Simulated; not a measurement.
## Geometry relaxation of Si2N2H10O (part 1 of 2)

The run: geometry relaxation of Si2N2H10O. Method and program: RKS PBE0-D4/def2-SVP.

The input holds or restrains some coordinates. Forces given for the steps count only the free coordinates. Figures and captions count atoms from 1; the log counts them from 0 in places.

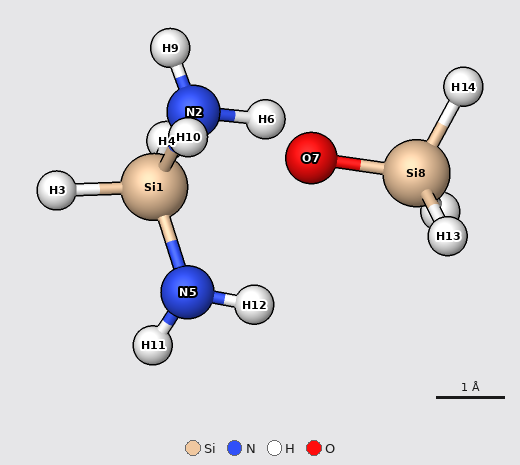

Figure 1. The input geometry (ball-and-stick view, seen at a tilt; atoms are numbered from 1 in the order of the input). Bond lengths as drawn: H–N 1.01 to 1.16 Å, H–Si 1.45 to 1.48 Å, N–Si 1.71 to 1.84 Å and O–Si 1.58 Å.

### Input
```yaml
crystal:
  periodic: [false, false, false]
  atoms:
    - {symbol: Si, position_ang: [-0.881700, -0.170400, -1.297000]}
    - {symbol: N, position_ang: [0.209900, -1.555800, -0.762000]}
    - {symbol: H, position_ang: [-1.185900, -0.571700, -2.685700]}
    - {symbol: H, position_ang: [-2.111800, -0.241600, -0.531300]}
    - {symbol: N, position_ang: [0.187900, 1.143400, -1.555100]}
    - {symbol: H, position_ang: [0.279400, -1.038600, 0.274700]}
    - {symbol: O, position_ang: [-0.155400, 0.018900, 0.956800]}
    - {symbol: Si, position_ang: [0.419800, 0.626400, 2.299000]}
    - {symbol: H, position_ang: [-0.210900, -2.473100, -0.726900]}
    - {symbol: H, position_ang: [1.101500, -1.604900, -1.235500]}
    - {symbol: H, position_ang: [-0.102600, 1.864400, -2.194700]}
    - {symbol: H, position_ang: [0.589600, 1.554300, -0.725400]}
    - {symbol: H, position_ang: [1.784900, 1.154900, 2.078300]}
    - {symbol: H, position_ang: [0.501100, -0.432400, 3.320900]}
    - {symbol: H, position_ang: [-0.425800, 1.726000, 2.783900]}
basis:
  gaussian: {orbitals: def2-SVP}
hamiltonian: {xc: pbe0, dispersion: d4}
relax: {f_tol: 0.04, max_steps: 150, escape_saddle: false, constraints: [{distance: [0, 6]}, {distance: [1, 5]}, {distance: [0, 1]}, {distance: [5, 6]}]}
```

Run on 8 threads of Intel Xeon @ 2.50GHz, 180 GiB of memory available, shared host.

Run as:
```bash
dft run in.yaml --threads 8 --pin off --events-out ev --progress --plain --max-ram 19148MiB
```

### The program's output
```
Functional definition: PBE0
  name "PBE0"
  cite "Adamo & Barone, J. Chem. Phys. 110, 6158 (1999) doi:10.1063/1.478522"
  cite "Perdew, Burke & Ernzerhof, Phys. Rev. Lett. 77, 3865 (1996) doi:10.1103/PhysRevLett.77.3865"
  parent pbe
  parameter a = 0.25
  parameter kappa = 0.804
  parameter beta = 0.06672455060314922
  exchange = (1 - a)*pbe_x(kappa = kappa, mu = beta*pi^2/3) + a*exact_x
  correlation = pbe_c(beta = beta)
1348 factors; integrals over basis functions are off by at most 4.9e-4 eV
mean field evaluation 1: about -20914.6026 eV, gradient 7.5e1 eV
mean field evaluation 2: about -20897.8670 eV, gradient 1.2e2 eV
mean field evaluation 4: about -20925.1771 eV, gradient 7.0e0 eV
mean field evaluation 8: about -20925.2861 eV, gradient 1.0e-1 eV
mean field -20925.28614379 eV, -768.9900821157 hartree, gradient 2.0e-5 eV, S^2 0.000000; 0 other end points of the search recorded, 0 dependent functions left out
the calculation of the forces begins
reference -20925.28617767 eV, -768.9900833609 hartree; 30, 30 occupied and 98, 98 virtual orbitals, 1348 factors
relax step   1: F+E_penalty+E_count = -20925.56967205 eV  Δ(F+E_penalty+E_count) = +0.000e0 eV  max|allowed force component| = 9.192e-1 eV/Å  Δτ_max = 0.0000 Å  (25 SCF iters, accepted)
  distance Si 0 - O 6 held at 2.375492 Å   reaction = +8.3946e-1 eV/Å
  distance N 1 - H 5 held at 1.160635 Å   reaction = +1.2766e-1 eV/Å
  distance Si 0 - N 1 held at 1.843136 Å   reaction = +3.6481e-2 eV/Å
  distance H 5 - O 6 held at 1.331397 Å   reaction = +9.5447e-1 eV/Å
these checks for a lower state are left out or cut short: starts, cluster_reference, orbital_swaps, neighbouring_geometries, increment
1348 factors; integrals over basis functions are off by at most 5.3e-4 eV
mean field evaluation 16: about -20925.2455 eV, gradient 8.0e0 eV
mean field -20925.46593357 eV, -768.9966892683 hartree, gradient 2.0e-5 eV, S^2 0.000000; 0 other end points of the search recorded, 0 dependent functions left out
[... from here on the field's lines of each further geometry are left out, up to the last ...]
relax step   2: F+E_penalty+E_count = -20925.74698080 eV  Δ(F+E_penalty+E_count) = -1.773e-1 eV  max|allowed force component| = 7.003e-1 eV/Å  Δτ_max = 0.1948 Å  (27 SCF iters, accepted)
relax step   3: F+E_penalty+E_count = -20925.78118221 eV  Δ(F+E_penalty+E_count) = -3.420e-2 eV  max|allowed force component| = 5.816e-1 eV/Å  Δτ_max = 0.1430 Å  (28 SCF iters, accepted)
relax step   4: F+E_penalty+E_count = -20925.74009904 eV  Δ(F+E_penalty+E_count) = +4.108e-2 eV  max|allowed force component| = 7.247e-1 eV/Å  Δτ_max = 0.1999 Å  (28 SCF iters, rejected (line search))
relax step   5: F+E_penalty+E_count = -20925.80687719 eV  Δ(F+E_penalty+E_count) = -2.569e-2 eV  max|allowed force component| = 3.032e-1 eV/Å  Δτ_max = 0.0790 Å  (28 SCF iters, accepted)
relax step   6: F+E_penalty+E_count = -20925.81930438 eV  Δ(F+E_penalty+E_count) = -1.243e-2 eV  max|allowed force component| = 1.605e-1 eV/Å  Δτ_max = 0.1000 Å  (27 SCF iters, accepted)
relax step   7: F+E_penalty+E_count = -20925.82395135 eV  Δ(F+E_penalty+E_count) = -4.647e-3 eV  max|allowed force component| = 1.307e-1 eV/Å  Δτ_max = 0.1008 Å  (28 SCF iters, accepted)
relax step   8: F+E_penalty+E_count = -20925.81096593 eV  Δ(F+E_penalty+E_count) = +1.299e-2 eV  max|allowed force component| = 5.659e-1 eV/Å  Δτ_max = 0.1955 Å  (28 SCF iters, rejected (line search))
relax step   9: F+E_penalty+E_count = -20925.83567302 eV  Δ(F+E_penalty+E_count) = -1.172e-2 eV  max|allowed force component| = 9.375e-2 eV/Å  Δτ_max = 0.0976 Å  (27 SCF iters, accepted)
relax step  10: F+E_penalty+E_count = -20925.84379749 eV  Δ(F+E_penalty+E_count) = -8.124e-3 eV  max|allowed force component| = 3.354e-2 eV/Å  Δτ_max = 0.0997 Å  (28 SCF iters, accepted)
relax step  11: F+E_penalty+E_count = -20925.84666988 eV  Δ(F+E_penalty+E_count) = -2.872e-3 eV  max|allowed force component| = 3.170e-1 eV/Å  Δτ_max = 0.1459 Å  (28 SCF iters, accepted)
relax step  12: F+E_penalty+E_count = -20925.85305292 eV  Δ(F+E_penalty+E_count) = -6.383e-3 eV  max|allowed force component| = 2.695e-1 eV/Å  Δτ_max = 0.0188 Å  (29 SCF iters, accepted)
relax step  13: F+E_penalty+E_count = -20925.85852957 eV  Δ(F+E_penalty+E_count) = -5.477e-3 eV  max|allowed force component| = 9.009e-2 eV/Å  Δτ_max = 0.0840 Å  (28 SCF iters, accepted)
relax step  14: F+E_penalty+E_count = -20925.86058128 eV  Δ(F+E_penalty+E_count) = -2.052e-3 eV  max|allowed force component| = 5.096e-2 eV/Å  Δτ_max = 0.0806 Å  (28 SCF iters, accepted)
relax step  15: F+E_penalty+E_count = -20925.86103943 eV  Δ(F+E_penalty+E_count) = -4.581e-4 eV  max|allowed force component| = 5.462e-2 eV/Å  Δτ_max = 0.0437 Å  (28 SCF iters, accepted)
the calculation of the forces begins
reference -20925.57650423 eV, -769.0007526652 hartree; 30, 30 occupied and 98, 98 virtual orbitals, 1348 factors
relax step  16: F+E_penalty+E_count = -20925.86158882 eV  Δ(F+E_penalty+E_count) = -5.494e-4 eV  max|allowed force component| = 1.815e-2 eV/Å  Δτ_max = 0.0116 Å  (23 SCF iters, accepted)
  distance Si 0 - O 6 held at 2.375492 Å   reaction = +2.3909e-2 eV/Å
  distance N 1 - H 5 held at 1.160635 Å   reaction = -3.7031e-1 eV/Å
  distance Si 0 - N 1 held at 1.843136 Å   reaction = -3.3087e-1 eV/Å
  distance H 5 - O 6 held at 1.331397 Å   reaction = +2.1688e-1 eV/Å
1348 factors; integrals over basis functions are off by at most 4.8e-4 eV
mean field evaluation 128: about -20925.5763 eV, gradient 3.2e-1 eV
```

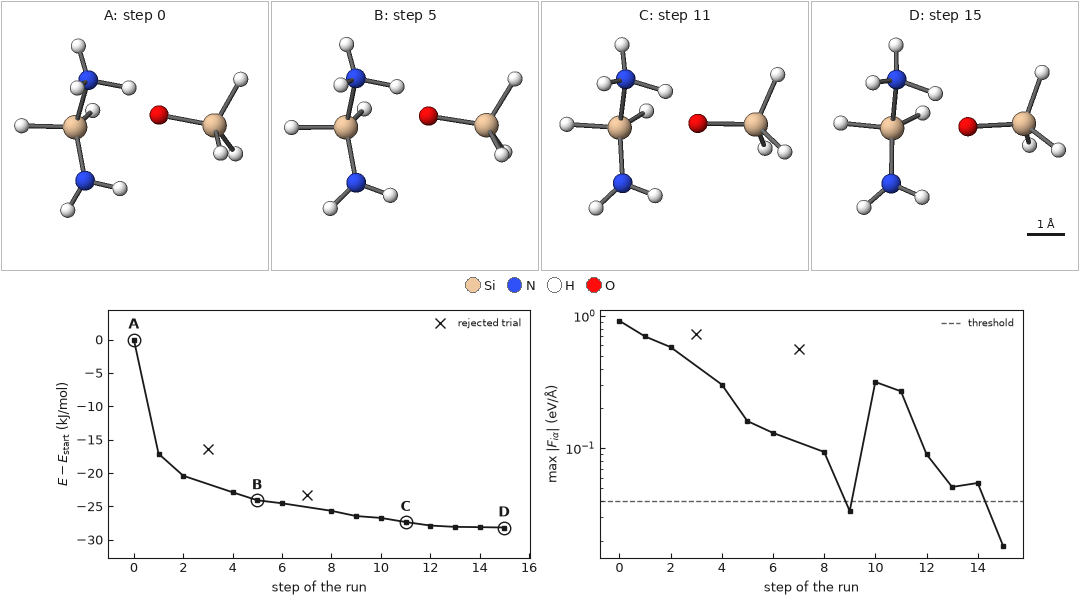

Figure 2. Frames of the restrained relaxation (ball-and-stick view, seen at a tilt) above the curves, on which the letters mark them (the first geometry is step 0 here and step 1 in the log).

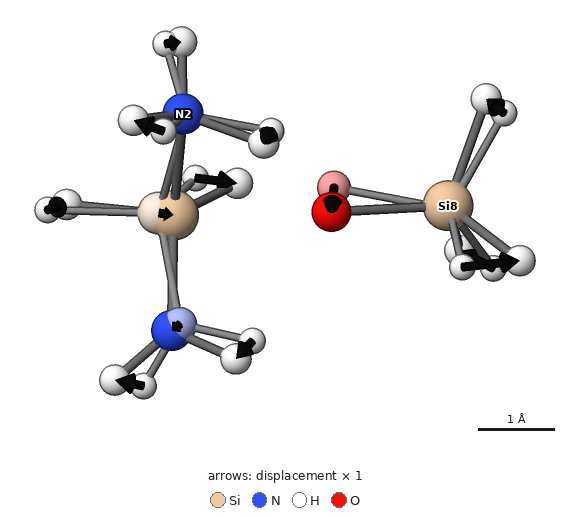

Figure 3. Start (faint) and end (solid) with the displacements as black arrows, at true length (ball-and-stick view, seen at a tilt). The two geometries are laid on each other by the best rigid fit. The energy falls by 28.2 kJ/mol in 15 geometry steps. Largest force component: 0.92 eV/Å at the start, 0.018 eV/Å at the end. The line search rejected the trial steps at points 3, 7 (counted from 0) and went back. The atom that moves furthest after the best rigid fit is H13 (0.85 Å). By element the largest moves are H 0.85 Å, O 0.84 Å, Si 0.20 Å, N 0.15 Å. Among the contacts that change: O7–Si8 1.582 → 1.635 Å, Si8–H15 1.469 → 1.505 Å, Si1–H4 1.451 → 1.486 Å, Si8–H14 1.474 → 1.508 Å. Among the angles that change: N2–Si1–N5 104.5° → 111.1°, H11–N5–H12 110.2° → 116.2°, Si1–N5–H11 117.7° → 122.3°. (Atoms are counted from 1 in the order of the input.)

```
mean field -20925.57646995 eV, -769.0007514056 hartree, gradient 1.4e-5 eV, S^2 0.000000; 1 other end points of the search recorded, 0 dependent functions left out
the calculation of the forces begins
reference -20925.57650423 eV, -769.0007526652 hartree; 30, 30 occupied and 98, 98 virtual orbitals, 1348 factors
Total energy: -20925.86162310 eV, -769.0112305904 hartree
Atom 0 at    -0.827671    -0.096490    -1.119294 Å, force    -0.171094     0.269293    -0.040654 eV/Å
Atom 1 at     0.211192    -1.584753    -0.798381 Å, force     0.047062    -0.447479    -0.223260 eV/Å
Atom 2 at    -1.583914    -0.490265    -2.362077 Å, force     0.002977    -0.000739    -0.002817 eV/Å
Atom 3 at    -1.846234    -0.061678    -0.038299 Å, force     0.007159     0.001467     0.005345 eV/Å
Atom 4 at     0.118752     1.203982    -1.672182 Å, force     0.003407     0.009773    -0.008432 eV/Å
Atom 5 at     0.687427    -0.994494     0.080179 Å, force     0.138266     0.380327     0.399082 eV/Å
Atom 6 at     0.642039     0.167687     0.728170 Å, force    -0.016816    -0.184981    -0.118893 eV/Å
Atom 7 at     0.409671     0.576582     2.293965 Å, force     0.002173    -0.010440    -0.018146 eV/Å
Atom 8 at    -0.287266    -2.423779    -0.502539 Å, force     0.003124     0.008183    -0.002104 eV/Å
Atom 9 at     0.853110    -1.818903    -1.555480 Å, force    -0.010398    -0.002605     0.009295 eV/Å
Atom 10 at    -0.060348     1.666551    -2.553328 Å, force     0.000324    -0.007958     0.009673 eV/Å
Atom 11 at     0.717066     1.698029    -1.021625 Å, force    -0.008052    -0.009719     0.006290 eV/Å
Atom 12 at     1.572697     1.331535     2.872897 Å, force    -0.006748    -0.003120    -0.008330 eV/Å
Atom 13 at     0.197993    -0.622839     3.182455 Å, force     0.001801    -0.003244    -0.005773 eV/Å
Atom 14 at    -0.804512     1.448634     2.465539 Å, force     0.006816     0.001242    -0.001276 eV/Å
Dipole moment:     0.031338    -0.553437    -0.746573 e Å
```

### Trajectory as extended XYZ (Å, eV, eV/Å), 16 frames, from step=1 to step=16
```
15
Properties=species:S:1:pos:R:3:forces:R:3 step=1 energy=-20925.56967
Si   -0.8817   -0.1704   -1.2970    0.8338  -0.0007  -0.1122
N     0.2099   -1.5558   -0.7620   -0.1314  -0.1256   0.1178
H    -1.1859   -0.5717   -2.6857   -0.3430  -0.0640  -0.4753
H    -2.1118   -0.2416   -0.5313   -0.5805  -0.0265   0.2478
N     0.1879    1.1434   -1.5551   -0.0172   0.0479   0.1925
H     0.2794   -1.0386    0.2747   -0.1881   0.4055   0.4155
O    -0.1554    0.0189    0.9568   -0.4827  -1.0119  -1.8401
Si    0.4198    0.6264    2.2990    0.4027   0.3110   0.7365
H    -0.2109   -2.4731   -0.7269   -0.1614  -0.4091   0.0011
H     1.1015   -1.6049   -1.2355    0.2755   0.0377  -0.3240
H    -0.1026    1.8644   -2.1947   -0.0007   0.1741  -0.4401
H     0.5896    1.5543   -0.7254    0.0030   0.1238   0.3059
H     1.7849    1.1549    2.0783    0.5392   0.2998   0.1629
H     0.5011   -0.4324    3.3209    0.1079  -0.2403   0.6336
H    -0.4258    1.7260    2.7839   -0.2571   0.4782   0.3781
15
Properties=species:S:1:pos:R:3:forces:R:3 step=2 energy=-20925.74698
Si   -0.8580   -0.1844   -1.3158    0.1316   0.2336  -0.1337
N     0.2014   -1.5912   -0.7719   -0.0261  -0.3272  -0.1884
H    -1.2141   -0.5467   -2.7263    0.0318  -0.0031  -0.1377
H    -2.1367   -0.2626   -0.5867   -0.1204  -0.0156   0.1329
N     0.1854    1.1667   -1.5204   -0.1851   0.7003   0.1513
H     0.2830   -1.0657    0.2597   -0.0981   0.4136   0.4333
O    -0.1229    0.0076    0.9349   -0.0973  -0.6023  -0.8249
Si    0.4409    0.6248    2.3056    0.3201   0.2702   0.6441
H    -0.2363   -2.5087   -0.7350   -0.0346  -0.0875  -0.0154
H     1.0872   -1.6497   -1.2698    0.0450   0.0089  -0.0848
H    -0.0243    1.8157   -2.2885    0.2060  -0.4057   0.3339
H     0.4446    1.6667   -0.6599   -0.1658  -0.2955  -0.5082
H     1.8272    1.1906    2.1530    0.0858   0.0520   0.0301
H     0.5274   -0.4032    3.3933    0.0148  -0.0565   0.1182
H    -0.4050    1.7398    2.8277   -0.1076   0.1150   0.0493
15
Properties=species:S:1:pos:R:3:forces:R:3 step=3 energy=-20925.78118
Si   -0.8532   -0.1805   -1.3119   -0.0454   0.2345  -0.1731
N     0.1890   -1.6046   -0.7800    0.0714  -0.3921  -0.2692
H    -1.1849   -0.5334   -2.7406    0.0171   0.0006   0.0265
H    -2.1397   -0.2682   -0.5755    0.0514   0.0085  -0.0133
N     0.1654    1.1891   -1.5119   -0.2797   0.5816  -0.0598
H     0.2943   -1.0792    0.2496   -0.0579   0.4120   0.4657
O    -0.0878   -0.0003    0.9296    0.1132  -0.3125  -0.1881
Si    0.4583    0.6204    2.3295    0.1246   0.1309   0.1947
H    -0.2622   -2.5187   -0.7421    0.0098   0.0324  -0.0159
H     1.0640   -1.6718   -1.3012   -0.0419  -0.0078   0.0175
H     0.0435    1.7552   -2.3631    0.1249  -0.3719   0.5604
H     0.3330    1.7551   -0.6733    0.0095  -0.2660  -0.4466
H     1.8488    1.2043    2.2089   -0.0599  -0.0238   0.0054
H     0.5398   -0.4036    3.4339   -0.0219   0.0129  -0.0547
H    -0.4083    1.7362    2.8482   -0.0154  -0.0395  -0.0497
15
Properties=species:S:1:pos:R:3:forces:R:3 step=4 energy=-20925.74010 accepted=F
Si   -0.8766   -0.1984   -1.2669    0.0478   0.7283  -0.4536
N     0.1846   -1.6254   -0.7824   -0.0914  -0.3774  -0.1819
H    -1.1655   -0.5135   -2.7143    0.0020  -0.1024   0.0106
H    -2.2077   -0.2979   -0.6340    0.0714  -0.1452   0.3746
N    -0.0174    1.2561   -1.4666    0.5211   0.7247  -0.2224
H     0.3622   -1.0899    0.2319    0.0418   0.4436   0.5422
O     0.0564    0.0160    0.9072    0.0032  -0.3360  -0.0954
Si    0.4918    0.6401    2.3556   -0.2000  -0.1999  -0.3106
H    -0.3018   -2.5195   -0.7257    0.0367  -0.0403   0.0490
H     1.0189   -1.7292   -1.3579    0.0063   0.0163  -0.0223
H     0.1185    1.6977   -2.3740   -0.2188  -0.3408   0.0996
H     0.4060    1.8192   -0.7312   -0.2972  -0.4669   0.0495
H     1.8604    1.2545    2.3374    0.0966   0.0734   0.0017
H     0.5274   -0.4212    3.4162   -0.0086   0.0011   0.1153
H    -0.4571    1.7111    2.8046   -0.0108   0.0216   0.0437
```

Timing: the PBE0-D4/def2-SVP run behind this (15 atoms in its input) needed 60 s of wall time on 8 threads of Intel Xeon at 2.5 GHz. The machine was shared, and the program was a development build.
